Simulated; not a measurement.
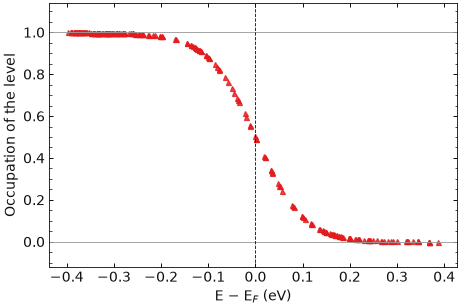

Occupations of the one-electron levels of the k mesh against their energy, from a run on Mg3Co, space group Fm-3m (No. 225), 8 atoms in the cell, with the program.

### Which smearing scheme was used (Fermi-Dirac, Gaussian, Methfessel-Paxton or cold), and about what width?

Fermi-Dirac smearing with a width of 0.05 eV. The occupations stay between 0 and 1 and have long exponential tails; the slope at the Fermi level is 1/(4 × width).

Time and hardware: the run behind this (8 atoms in its input) took 72 s on one thread of Arm Neoverse V1. The host was shared with other jobs. The program was a development build.
